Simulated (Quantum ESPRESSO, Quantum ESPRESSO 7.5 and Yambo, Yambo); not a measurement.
## Al2O3 (Corundum): one start, several treatments of the self-energy

Aim: compare treatments of exchange, screening and correlation for the gap of Al2O3 (Corundum).

Program: Quantum ESPRESSO 7.5 and Yambo 5.3.0. Level of theory: PBE and many-body steps on it, plane waves. Results are calculated unless marked as measured.

**The experiments to reproduce.**

- Gap 8.7 eV: optical band gap of host from absorption; optical absorption, quoted from earlier work; bulk crystal (high-purity reference sample) (quoted in “Multi-petahertz electron interference in Cr:Al2O3 solid-state material”, 2018, pmc:5906618).

## 1. Starting point

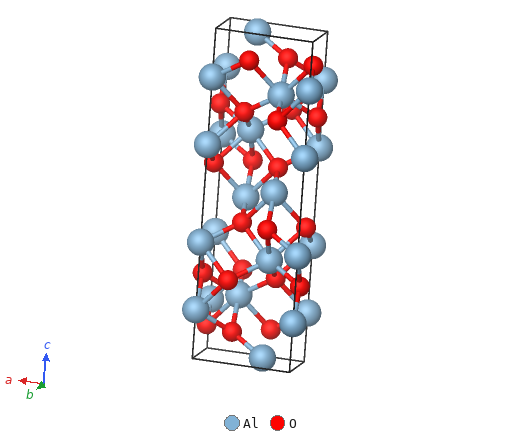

Start, viewed from a free direction; aluminium light blue, oxygen red. This picture shows the conventional cell, with its axes. Some periodic images of atoms are drawn too.

The cell and positions come from the Crystallography Open Database and are kept as given unless a step says otherwise.

## 2. Empty states on the mesh, 4×4×4 mesh, 378 bands

This step: Quantum ESPRESSO 7.5; DFT, PBE, plane waves, norm-conserving pseudopotentials.

The sums over transitions need many empty states on a uniform mesh; this step solves for them.

File pw.in:

```
&control
  calculation = 'nscf'
  prefix = 'x'
  outdir = 'o'
  pseudo_dir = 'pseudo'
/
&system
  ibrav = 0
  nat = 10
  ntyp = 2
  ecutwfc = 72.0
  nbnd = 378
  force_symmorphic = .true.
/
&electrons
  conv_thr = 1e-9
  electron_maxstep = 80
  diago_full_acc = .true.
  diago_thr_init = 5e-6
/
ATOMIC_SPECIES
  Al 26.982 Al.upf
  O 15.999 O.upf
CELL_PARAMETERS angstrom
  2.3802500000 1.3742379782 4.3318666667
  -2.3802500000 1.3742379782 4.3318666667
  -0.0000000000 -2.7484759565 4.3318666667
ATOMIC_POSITIONS crystal
  Al 0.3521600000 0.3521600000 0.3521600000
  Al 0.1478400000 0.1478400000 0.1478400000
  Al 0.6478400000 0.6478400000 0.6478400000
  Al 0.8521600000 0.8521600000 0.8521600000
  O 0.5566800000 0.9433200000 0.2500000000
  O 0.2500000000 0.5566800000 0.9433200000
  O 0.9433200000 0.2500000000 0.5566800000
  O 0.4433200000 0.0566800000 0.7500000000
  O 0.7500000000 0.4433200000 0.0566800000
  O 0.0566800000 0.7500000000 0.4433200000
K_POINTS automatic
  4 4 4 0 0 0
```

Launch:

```bash
OMP_NUM_THREADS=1 mpirun -n 4 pw.x -nk 4 -in pw.in > pw.out
```

Log:

```text
Program PWSCF v.7.5 starts

     This program is part of the open-source Quantum ESPRESSO suite
     for quantum simulation of materials; please cite
         "P. Giannozzi et al., J. Phys.:Condens. Matter 21 395502 (2009);
         "P. Giannozzi et al., J. Phys.:Condens. Matter 29 465901 (2017);
         "P. Giannozzi et al., J. Chem. Phys. 152 154105 (2020);
     in publications or presentations arising from this work. More details at

     Atomic positions and unit cell read from directory:
     o/x.save/

     Message from routine setup:
[...]
k = 0.0000 0.6222-0.1974 (  5936 PWs)   bands (ev):

[...]
42.9313  42.9313  43.3330  43.3330  44.7271  44.7271  45.6981  45.6981
     [... 36 further rows ...]
   142.8243 142.8243 143.2827 143.2827 144.3824 144.3824 144.6021 144.6021
   145.3058 145.3058

          k =-0.2694-0.1555 0.1974 (  5916 PWs)   bands (ev):

     [... further k-points ...]

     highest occupied, lowest unoccupied level (ev):     7.7188   13.9851

     XML data file, pseudopotentials, collected wavefunctions

=------------------------------------------------------------------------------=
   JOB DONE.
=------------------------------------------------------------------------------=
```

Run time: 3.1 min. Hardware: 4 MPI ranks of Arm Neoverse V1, shared host; peak memory 1.1 GiB.

Numbers from this step:

```yaml
gap: 6.266 eV
k_of_the_valence_top: 0, 0, 0
k_of_the_conduction_bottom: 0, 0, 0
least_direct_gap: 6.266 eV
k_points_computed: 14
lowest_point_of_the_top_converged_band_above_the_valence_top: 137.0693 eV
```

On this mesh the gap is 6.266 eV.

The density comes from a self-consistent run that is not shown.

## 3. Conversion and set-up

This step: Yambo 5.3.0; conversion and set-up on PBE, plane waves, norm-conserving pseudopotentials.

The states are converted to the many-body program's format and the q mesh is built.

Launch:

```bash
(cd o/x.save; p2y > p2y.log; mv SAVE ../..); yambo > setup.log
```

Log:

```text
 Yambo, version 5.3.0

 [02] CORE Variables Setup
 =========================

  [02.01] Unit cells
  ==================

  Cell kind             :  Unknown
  Atoms in the cell     :  Al  O
  number of Al atoms    :   4
  number of O  atoms    :   6

  List of atomic masses
  Mass of Al    :  26.98200
  Mass of O     :  15.99900

  List of atomic coordinates    : [cc]
  Al1       :  0.35418E-16 -0.66549E-10   8.6484      order 1
  Al2       : -0.25722E-16 -0.27938E-10   3.6307      order 2
  Al3       :  0.25306E-15 -0.12242E-09   15.910      order 3
[...]
Q [ 1]         [rlu]:  0.000000  0.000000  0.000000
 Q [ 2]         [rlu]: -0.13482E-16 -0.27360E-16  0.25000
 Q [ 3]         [rlu]:  0.26965E-16  0.54720E-16 -0.50000
[...]
Q [ 8]         [rlu]:  0.250000  0.250000  0.250000
 Q [ 9]         [rlu]:  0.250000  0.250000  0.500000
 Q [10]         [rlu]:  0.250000  0.250000 -0.250000
 Q [11]         [rlu]:  0.250000  0.500000  0.500000
 Q [12]         [rlu]:  0.250000  0.500000  0.750000
 Q [13]         [rlu]: -0.500000 -0.500000 -0.500000
 Q [14]         [rlu]: -0.25000      0.44742E-17 -0.50000

  [03.01] X indexes
  =================

   [03.01.01] Sigma indexes
   ========================

 [06] Game Over & Game summary
```

## 4. G0W0, Godby-Needs plasmon pole

G0W0 replaces the xc potential by the self-energy, built once from these orbitals. Only a window of levels is corrected, while the sums run over the empty bands that the input names.

This step: G0W0 on PBE, plane waves, norm-conserving pseudopotentials.

File gw2.in:

```
HF_and_locXC
gw0
dyson
ppa
em1d
rim_cut
RandQpts= 1000000
RandGvec= 1 RL
EXXRLvcs= 72 Ry
VXCRLvcs= 288 Ry
Chimod= "HARTREE"
% BndsRnXp
 1 | 168 |
%
NGsBlkXp= 10 Ry
% LongDrXp
 1 | 1 | 1 |
%
% GbndRnge
 1 | 168 |
%
DysSolver= "n"
ExtendOut
PPAPntXp= 27.21138 eV
% QPkrange
 1 | 1 | 23 | 26 |
%
```

Launch:

```bash
OMP_NUM_THREADS=1 mpirun -n 4 yambo -F gw2.in -J gw2 -C gw2 > gw2.log
```

Log:

```text
 Yambo, version 5.3.0

 [02] CORE Variables Setup
 =========================

  [... cell, symmetries and grids as in the set-up ...]

  [02.05] Energies & Occupations
  ==============================

  [X] === General ===
  [X] Electronic Temperature                        :  0.000000  0.000000 [eV K]
  [X] Bosonic    Temperature                        :  0.000000  0.000000 [eV K]
  [X] Finite Temperature mode                       : no
  [X] El. density                                   :  0.56459E+24 [cm-3]
  [X] Fermi Level                                   :  7.718765 [eV]

  [X] === Gaps and Widths ===
  [X] Conduction Band Min                           :  6.266285 [eV]
  [X] Valence Band Max                              :  0.000000 [eV]
  [X] Filled Bands                                  :  24
  [X] Empty Bands                                   :    25   378
  [X] Direct Gap                                    :  6.266285 [eV]
  [X] Direct Gap localized at k                     :  1
  [X] Indirect Gap                                  :  6.266285 [eV]
  [X] Indirect Gap between kpts                     :  1  1
  [X] Last valence band width                       :  0.549059 [eV]
  [X] 1st conduction band width                     :  3.582157 [eV]

 [03] Transferred momenta grid and indexing
 ==========================================

 IBZ Q-points                                      :  14
 BZ  Q-points                                      :   64

 K/Q-points units:
 rlu = crystal or reduced units; cc = cartesian coordinates; iku = interal k-units

 Q [ 1]         [rlu]:  0.000000  0.000000  0.000000
 Q [ 2]         [rlu]: -0.13482E-16 -0.27360E-16  0.25000
 Q [ 3]         [rlu]:  0.26965E-16  0.54720E-16 -0.50000
 Q [ 4]         [rlu]:  0.86127E-17  0.25000      0.25000
 Q [ 5]         [rlu]: -0.12880E-16  0.25000      0.50000
 Q [ 6]         [rlu]: -0.15111E-16  0.25000     -0.25000
 Q [ 7]         [rlu]:  0.11061E-15 -0.50000     -0.50000
 Q [ 8]         [rlu]:  0.250000  0.250000  0.250000
 Q [ 9]         [rlu]:  0.250000  0.250000  0.500000
 Q [10]         [rlu]:  0.250000  0.250000 -0.250000
 Q [11]         [rlu]:  0.250000  0.500000  0.500000
 Q [12]         [rlu]:  0.250000  0.500000  0.750000
 Q [13]         [rlu]: -0.500000 -0.500000 -0.500000
 Q [14]         [rlu]: -0.25000      0.44742E-17 -0.50000

 [04] Coloumb potential Random Integration (RIM)
 ===============================================

  [04.01] RIM initialization
  ==========================

  * Diagonal components only detected *

  8 x (sBL volume)        :  0.054043 [a.u.]
  sBZ random points       :  1000000
  Points outside the sBZ  :   7967396
  RL volume               :  0.432347 [a.u.]
  Integrated volume       :  0.434116 [a.u.]

  [04.02] RIM integrals
  =====================

  Gamma point sphere radius             :  0.068580 [a.u.]
  Points outside the sphere             :   800626
  [Int_sBZ(q=0) 1/q^2]*(Vol_sBZ)^(-1/3) =:  7.770918
                                 should be <:  7.795600

  Summary of Coulomb integrals for non-metallic bands |Q|[au] RIM/Bare

  Q [1] 0.100000E-4 0.996834 * Q [8] 0.191887 1.041586
  Q [2] 0.211524 1.077508 * Q [4] 0.238781 1.069714
  Q [9] 0.325746 1.027742 * Q [6] 0.349219 1.032846
  Q [11] 0.378062 1.020848 * Q [13] 0.383774 1.015523
  Q [5] 0.398466 1.024401 * Q [14] 0.398466 1.024201
  Q [10] 0.408285 1.024609 * Q [3] 0.423049 1.022144
  Q [7] 0.477561 1.017329 * Q [12] 0.518880 1.013830

 [WARNING] [Xp] User bands 1-168 break level degeneracy

 [05] Dipoles
 ============

  [05.01] Setup: observables and procedures
  =========================================

  [WARNING] [x,Vnl] slows the Dipoles computation. To neglect it rename the ns.kb_pp file

 [06] Dynamic Dielectric Matrix (PPA)
 ====================================

 [WR./gw2//ndb.pp]---------------------------------------------------------------
  Brillouin Zone Q/K grids (IBZ/BZ)                :   14   64   14   64
  RL vectors                                       :   7193 [WF]
  Coulomb cutoff potential                         : none
  Electronic Temperature                           :  0.000000 [K]
  Bosonic    Temperature                           :  0.000000 [K]
  PPA    diel. fun.  energies                      : Perdew, Burke & Ernzerhof(X)+Perdew, Burke & Ernzerhof(C)
  wavefunctions                                    : Perdew, Burke & Ernzerhof(X)+Perdew, Burke & Ernzerhof(C)
  Global Gauge                                     : length
  X matrix size                                    :  309
  X band range                                     :    1  168
  X e/h energy range                               : -1.000000 -1.000000 [eV]
  X Time ordering                                  : R
  X Hxc Kernel                                     : HARTREE
  X Drude frequency                                :  0.000000  0.000000
  X poles                                          :  100.0000 [o/o]
  RL vectors in the sum                            :   7193
  [r,Vnl] included                                 : yes
  Field direction                                  :  0.577350E-5  0.577350E-5  0.577350E-5
  BZ energy Double Grid                            : no
  BZ energy DbGd points                            : 0
  BZ Q point size factor                           : -1.000000
  X Optical Averaged directions                    : none

 [07] Local Exchange-Correlation + Non-Local Fock
 ================================================

 [VXC] Plane waves :   47361
 [EXS] Plane waves :   5903

 QP @ state[ 1 ] K range:  1  1
 QP @ state[ 1 ] b range:  23  26

 [xc] Functional : Perdew, Burke & Ernzerhof(X)+Perdew, Burke & Ernzerhof(C)
 [xc] LIBXC used to calculate xc functional
  PP Number of Atomic Species                      :  2
  NLCC RL compoments                               :   47361
  PP Number of Atomic Species                      :  2
  NLCC RL compoments                               :   47361

 [xc] E_xc :  -25.09480 [Ha]
      E_xc :  -50.18961 [Ry]

  Local XC kind (lXC) : Perdew, Burke & Ernzerhof(X)+Perdew, Burke & Ernzerhof(C)
  Non-Local XC kind (nlXC) : Hartree-Fock

  Corrections @ K [1] :  [eV]
 <23|nlXC|23> = -25.96448 -0.38622E-17 <23|lXC|23> = -20.46721 -0.18882E-15
 <24|nlXC|24> = -25.83744  0.15856E-16 <24|lXC|24> = -20.39734  0.18882E-15
 <25|nlXC|25> = -8.925464  0.21022E-17 <25|lXC|25> = -13.77888  0.56645E-15
 <26|nlXC|26> = -6.122233 -0.10740E-17 <26|lXC|26> = -11.42354  0.47204E-16

 [08] Dyson equation: Newton solver
 ==================================

  [08.01] G0W0 (W PPA)
  ====================

  [  GW  ] Bands range     :    1  168
  [GW/PPA] G damping       :  0.100000 [eV]

  QP @ state[ 1 ] K range:  1  1
  QP @ state[ 1 ] b range:  23  26

   Sc/G bands                                       :    1  168
   Sc/G damping                                     :  0.100000 ev
   Sc bands terminator                              : no
   Sx RL components                                 :   5903

   QP @ state[ 1 ] K range                          :  1  1
   QP @ state[ 1 ] b range                          :  23  26
   GF energies kind                                 : Perdew, Burke & Ernzerhof(X)+Perdew, Burke & Ernzerhof(C)
   GF WF`s kind                                     : Perdew, Burke & Ernzerhof(X)+Perdew, Burke & Ernzerhof(C)
   Xs energies kind                                 : Perdew, Burke & Ernzerhof(X)+Perdew, Burke & Ernzerhof(C)
   Xs WF`s kind                                     : Perdew, Burke & Ernzerhof(X)+Perdew, Burke & Ernzerhof(C)

 [11] Game Over & Game summary
```

This step gave:

- G0W0 gap on the points computed: 8.455 eV
- starting gap on the mesh: 6.266 eV
- k of the valence top: 0, 0, 0
- k of the conduction bottom: 0, 0, 0
- least direct G0W0 gap on the computed points: 8.455 eV
- Z at the valence top: 0.8182
- Z at the conduction bottom: 0.8537

The gap on the mesh goes from 6.27 eV to 8.45 eV, a correction of +2.19 eV.

(Part 1 of 2 ends here.)

[Paths, hosts, dates, memory and timing lines, banners, echoed tables and standing remarks are left out of the program output.]

[Logs are printed without paths, hosts, clocks, repeated set-up lines and the standing remarks that a program may print on its own settings, such as how far it seeks lower states.]

[Runs of the session that timed out or met a known fault of the program may be left out.]

[Hosts, paths, dates, database ids (printed as entryN), source tags and the programs' standing remarks are cut or masked in the printed files.]
